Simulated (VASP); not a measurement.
# CdSe: electron bands, by element

Cadmoselite (CdSe), hexagonal, space group P6₃mc (No. 186); a = 4.299 Å and c = 7.015 Å. An LDA calculation with spin–orbit coupling by VASP (a plane-wave cutoff of 350 eV and 6 × 6 × 4 k-points). The size of the dots shows how much of each state lies on each element, as shares of the weight projected on atoms.

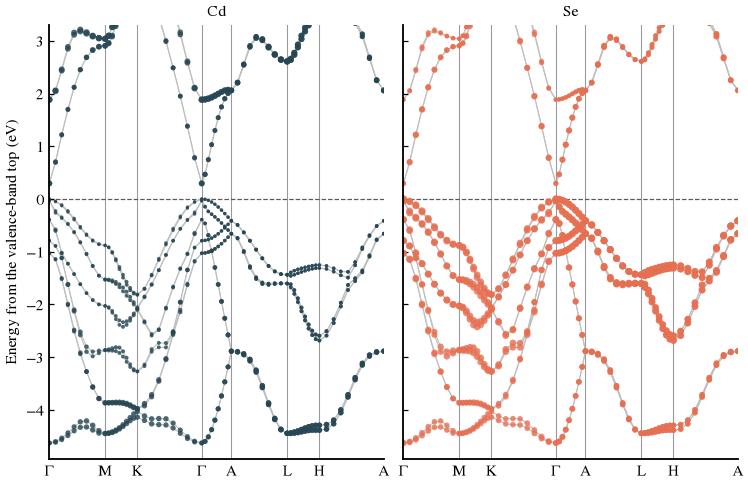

At the valence-band top, at Γ, 82 % of the weight lies on Se and 18 % on Cd. At the conduction-band bottom, at Γ, 57 % of the weight lies on Cd and 43 % on Se. Both band edges lie at Γ on this path. The smallest gap on the path, 0.30 eV, is a vertical one to within 0.01 eV. LDA as a rule gives too small a gap, so the measured one is probably larger.

Cost of the run (VASP, SCF and bands, LDA, spin-orbit, CdSe, 4 atoms, k-mesh 6×6×4, cutoff 350 eV): 69 s of wall time on 8 MPI ranks of Intel Xeon Platinum 8259CL at 2.50GHz (Skylake/Cascade Lake), shared host.
